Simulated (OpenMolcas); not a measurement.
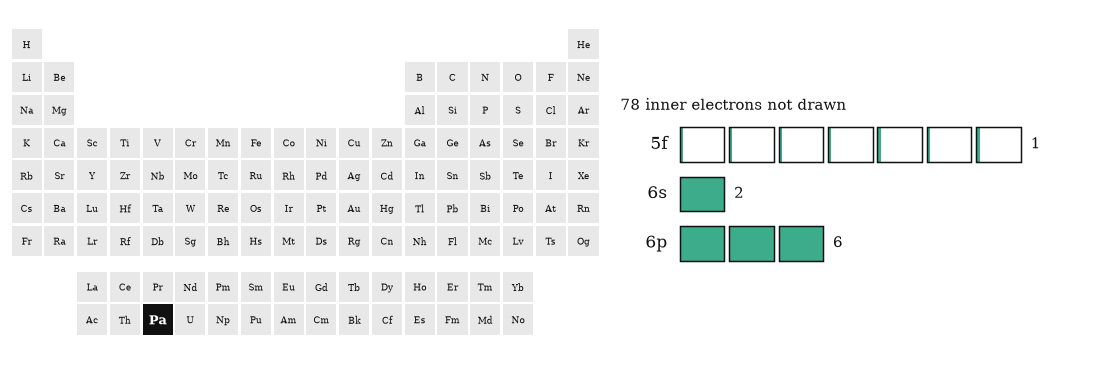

**Figure 1.** Left, the place of protactinium in the periodic table; right, the outer shells of the leading configuration of the lowest level: a box for each of the 2l + 1 orbitals, shaded by the share of the shell that is filled, with the electron count at the right.

## Run report: Pa⁴⁺, multiconfigurational calculation

Pa⁴⁺, among 8 point charges of −1 e at 3.05 Å, hexagonal bipyramid (D6h), axial distortion 0.88, whose field is part of the energies. Computed at this level: state-averaged CASSCF, active space 1 electron in the shell 5f, basis ANO-RCC-VDZP, DKH2 scalar Hamiltonian, spin-orbit coupling by RASSI with atomic mean-field integrals (OpenMolcas).

Summary:

- outcome: converged
- energy of the lowest spin-free term: −27181.16935 hartree
- energy of the lowest spin-orbit level: −27181.18546 hartree
- largest spread among components of a term: 0.0 cm⁻¹
- hardware: 1 CPU thread, shared host
- wall time: 1.4 s

Notes:

Caveats: point charges have no covalency.

The input:
```
&GATEWAY
Coord
1

Pa 0.0 0.0 0.0
Basis=ANO-RCC-VDZP
Group=XYZ
NoMove
AngMom=0.0 0.0 0.0
AMFI
XField
4 Angstrom 0
3.050000 0.000000 0.000000 -1.000000
1.525000 2.641377 0.000000 -1.000000
1.525000 -2.641377 0.000000 -1.000000
0.000000 0.000000 2.684000 -1.000000
&SEWARD
&RASSCF
FileOrb=start.orb
Symmetry=2
Spin=2
nActEl=1 0 0
Inactive=21 22
Ras2=0 7
CIRoot=7 7 1
SDav=7
CIMx=300
Iter=120 100
PrWF=0.3
OrbListing=Nothing
MaxOrb=0
>>> COPY $Project.JobIph JOB001
&RASSI
NrOfJobIphs=1 7
1 2 3 4 5 6 7
IphNames
JOB001
EJob
SpinOrbit
DIPRint=1.0
SOCoupling=1000.0
Subsets=2
Property=9
'ANGMOM' 1 'ANGMOM' 2 'ANGMOM' 3 'MLTPL  1' 1 'MLTPL  1' 2 'MLTPL  1' 3
'AMFI' 1 'AMFI' 2 'AMFI' 3
SOProperty=3
'ANGMOM' 1 'ANGMOM' 2 'ANGMOM' 3
```

The file start.orb holds starting orbitals from an earlier step. A driver script formed the levels outside the program, from RASSI's spin-orbit matrix and the active-space energies, averaged over the components of each term or state.

Run as:
```bash
OMP_NUM_THREADS=1 MOLCAS_MEM=2252 MOLCAS_PROJECT=a pymolcas a.inp > a.log  # once for each step of the input, in one work folder
```

Output (extracts):
```
--- SEWARD ---
Basis set label: PA.ANO-RCC...8S7P5D3F1G.

      Electronic valence basis set:
      ------------------
      Associated Effective Charge  91.000000 au
      Associated Actual Charge     91.000000 au
      Nuclear Model: Point charge

      Shell  nPrim  nBasis  Cartesian Spherical Contaminant
         s      27       8        X
         p      24       7        X
         d      18       5                 X
         f      14       3                 X
         g       6       1                 X
                  Relativistic Douglas-Kroll-Hess integrals:
                    - DKH order of Hamiltonian: 2
                    - DKH order of Properties : 0
                  Atomic mean-field integrals
--- RASSCF ---
Wave function specifications:
      -----------------------------

      Number of closed shell electrons          86
      Number of electrons in active shells       1
      Max number of holes in RAS1 space          0
      Max nr of electrons in RAS3 space          0
      Number of inactive orbitals               43
      Number of active orbitals                  7
      Number of secondary orbitals              34
      Spin quantum number                      0.5
      State symmetry                             2
Orbital specifications:
      -----------------------

      Symmetry species                           1   2
                                                ag  au
      Frozen orbitals                            0   0
      Inactive orbitals                         21  22
      Active orbitals                            0   7
      RAS1 orbitals                              0   0
      RAS2 orbitals                              0   7
      RAS3 orbitals                              0   0
      Secondary orbitals                        21  13
      Deleted orbitals                           0   0
      Number of basis functions                 42  42
      Number of CSFs                             7
      Number of root(s) required                 7
      Iter CI   SX   CI       RASSCF       Energy    max ROT     max BLB   max BLB  Level Ln srch  Step   QN
          iter iter root      energy       change     param      element    value   shift minimum  type update
 Nr of preliminary CI iterations:   1
      Total energies have been shifted. Add               -27000.00 au
        1   1    6    0  -181.07600383    0.00E+00  -1.63E-01*  21  31 2  2.13E-01*  0.13   0.00    SX    NO
        2   1    6    0  -181.16295623   -8.70E-02*  3.37E-02   17  30 1  6.08E-02*  0.28   0.00    SX    NO
        3   1    6    0  -181.16729149   -4.34E-03*  6.76E-03   22  32 2  1.13E-02*  0.25   0.00    SX    NO
        4   1    5    0  -181.16754909   -2.58E-04*  2.33E-03   17  30 1  3.38E-03*  0.26   0.00    SX    NO
        5   1    5    0  -181.16756591   -1.68E-05*  2.59E-04   22  32 2  7.58E-04*  0.25   0.88    QN   YES
        6   1    4    0  -181.16756708   -1.18E-06* -6.45E-05   22  32 2  1.55E-04*  0.25   1.17    QN   YES
        7   1    4    0  -181.16756714   -5.29E-08*  2.59E-05   22  26 2  5.64E-05   0.25   1.13    QN   YES
        8   1    3    0  -181.16756714   -3.59E-09   1.32E-05   22  26 2  1.94E-05   0.25   1.48    QN   YES
      Convergence after  8 iterations
        9   1    3    0  -181.16756714   -6.37E-10   1.32E-05   22  32 2 -2.72E-06   0.25   1.48    QN   YES
      Natural orbitals and occupation numbers for root  1
      sym 2:  -0.000000  -0.000000   0.000000  -0.000000   0.000000   1.000000   0.000000
      Natural orbitals and occupation numbers for root  2
      sym 2:  -0.000000   1.000000   0.000000   0.000000   0.000000   0.000000   0.000000
      Natural orbitals and occupation numbers for root  3
      sym 2:  -0.000000   0.000000   0.000000   0.000000   1.000000   0.000000  -0.000000
::    RASSCF root number  1 Total energy: -27181.16934685
::    RASSCF root number  2 Total energy: -27181.16934685
::    RASSCF root number  3 Total energy: -27181.16755422
::    RASSCF root number  4 Total energy: -27181.16755422
::    RASSCF root number  5 Total energy: -27181.16689157
::    RASSCF root number  6 Total energy: -27181.16631960
::    RASSCF root number  7 Total energy: -27181.16595668
--- RASSI ---
SPIN-FREE ENERGIES:
  (Shifted by EMIN (a.u.) =     -27181.1693468505)

 SF State       Relative EMIN(au)   Rel lowest level(eV)    D:o, cm**(-1)      L_eff

     1             0.0000000000        0.0000000000              0.0000         3.0
     2             0.0000000008        0.0000000215              0.0002         3.0
     3             0.0017926319        0.0487799985            393.4372         3.0
     4             0.0017926326        0.0487800192            393.4374         3.0
     5             0.0024552812        0.0668116055            538.8719         3.0
     6             0.0030272510        0.0823756974            664.4048         3.0
     7             0.0033901677        0.0922511638            744.0558         3.0
     Dipole printing threshold changed to   1.00000000E+00
Eigenvalues of complex Hamiltonian:
   -----------------------------------
  (Shifted by EMIN (a.u.) =     -27181.1693468505)

 SO State       Relative EMIN(au)   Rel lowest level(eV)    D:o, cm**(-1)     J-value

     1            -0.0161091489        0.0000000000              0.0000         2.1
     2            -0.0161091489        0.0000000000              0.0000         2.1
     3            -0.0143750944        0.0471860262            380.5810         1.2
     4            -0.0143750944        0.0471860262            380.5810         1.2
     5            -0.0142326424        0.0510623433            411.8456         2.5
     6            -0.0142326424        0.0510623433            411.8456         2.5
     7             0.0128661058        0.7884568470           6359.3333         2.6
     8             0.0128661058        0.7884568470           6359.3333         2.6
     9             0.0137814914        0.8133657567           6560.2372         3.2
    10             0.0137814914        0.8133657567           6560.2372         3.2
    11             0.0152466014        0.8532334323           6881.7917         3.5
    12             0.0152466014        0.8532334323           6881.7917         3.5
    13             0.0152806524        0.8541600077           6889.2651         1.4
    14             0.0152806524        0.8541600077           6889.2651         1.4
Weights of the five most important spin-orbit-free states for each spin-orbit state.

 SO State  Total energy (au)           Spin-free states, spin, and weights
 -------------------------------------------------------------------------------------------------------
    1        -0.016109       1 0.5  0.3692    2 0.5  0.3692    3 0.5  0.1308    4 0.5  0.1308    6 0.5  0.0000
    2        -0.016109       1 0.5  0.3692    2 0.5  0.3692    3 0.5  0.1308    4 0.5  0.1308    6 0.5  0.0000
    3        -0.014375       5 0.5  0.4238    6 0.5  0.4080    2 0.5  0.0841    1 0.5  0.0841    3 0.5  0.0000
    4        -0.014375       5 0.5  0.4238    6 0.5  0.4080    2 0.5  0.0841    1 0.5  0.0841    3 0.5  0.0000
    5        -0.014233       7 0.5  0.4022    4 0.5  0.2989    3 0.5  0.2989    6 0.5  0.0000    5 0.5  0.0000
    6        -0.014233       7 0.5  0.4022    4 0.5  0.2989    3 0.5  0.2989    6 0.5  0.0000    5 0.5  0.0000
    7         0.012866       1 0.5  0.4150    2 0.5  0.4150    5 0.5  0.1061    6 0.5  0.0639    3 0.5  0.0000
    8         0.012866       1 0.5  0.4150    2 0.5  0.4150    5 0.5  0.1061    6 0.5  0.0639    3 0.5  0.0000
    9         0.013781       3 0.5  0.3692    4 0.5  0.3692    2 0.5  0.1308    1 0.5  0.1308    6 0.5  0.0000
   10         0.013781       3 0.5  0.3692    4 0.5  0.3692    2 0.5  0.1308    1 0.5  0.1308    6 0.5  0.0000
   11         0.015247       7 0.5  0.5978    4 0.5  0.2011    3 0.5  0.2011    5 0.5  0.0000    6 0.5  0.0000
   12         0.015247       7 0.5  0.5978    4 0.5  0.2011    3 0.5  0.2011    5 0.5  0.0000    6 0.5  0.0000
```

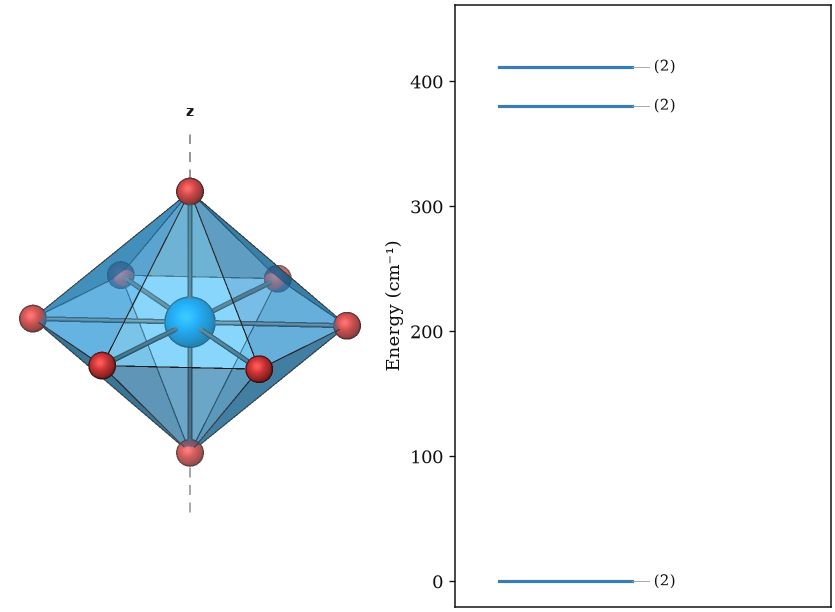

**Figure 2.** Pa⁴⁺ (5f) among 8 point charges of −1 e at 3.05 Å, arranged as: hexagonal bipyramid (D6h), axial distortion 0.88, with its levels. Labels give the representation in O, Td, D4 or D3 as the site allows (double group for half-integer spin) where it could be assigned and, in brackets, the degeneracy; spin-free states, where drawn, share the zero of the spin-orbit levels. The ground level is a Kramers doublet, 100 % from states of spin multiplicity 2, effective J = 2.50, with |mJ| = 3/2 the largest share (100 %). Its principal g values are 0.00, 0.00 and 2.52, easy-axis. The next level lies at 381 cm⁻¹. The lowest J multiplet spreads over 412 cm⁻¹.
